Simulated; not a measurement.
# Phonon dispersion of NaI by LDA and PBE

NaI in the cubic space group Fm3̄m. Each set was computed at the lattice constants that its functional gives at zero pressure. Both runs share their settings: phonons by linear response on a 4 × 4 × 4 mesh of wavevectors (a plane-wave cutoff of 420 eV and 8 × 8 × 8 k-points).

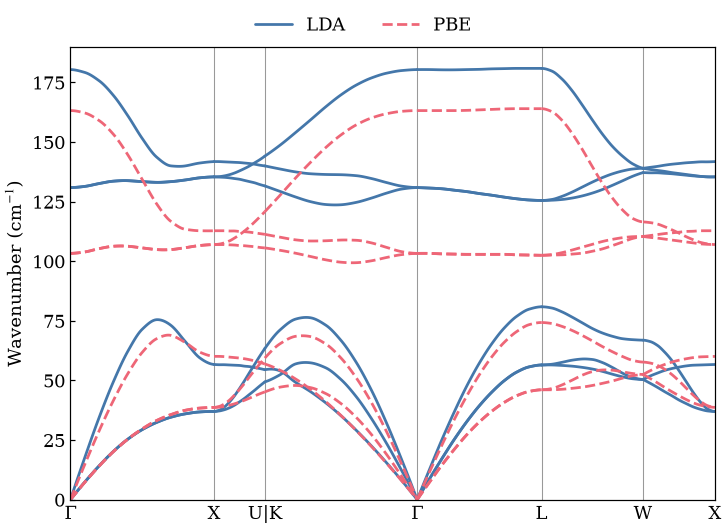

```
functional  lattice constants  highest frequency on the path
       LDA        a = 6.260 Å                       181 cm⁻¹
       PBE        a = 6.528 Å                       164 cm⁻¹
```

LDA has the smaller cell and the higher top frequency, PBE the larger cell and the lower: 13.4 % more volume goes with a top frequency 9.3 % lower. At X the lowest branch lies at 37.0 cm⁻¹ (LDA) and 38.7 cm⁻¹ (PBE).

Measured cost of the runs behind these results (DFPT phonons, NaI, 2 atoms, k-mesh 8×8×8, cutoff 420 eV, q-mesh 4×4×4), all on 4 threads of Arm Neoverse V2, shared host:

| level | wall time |
| --- | --- |
| LDA | 96 s |
| PBE | 1.7 min |
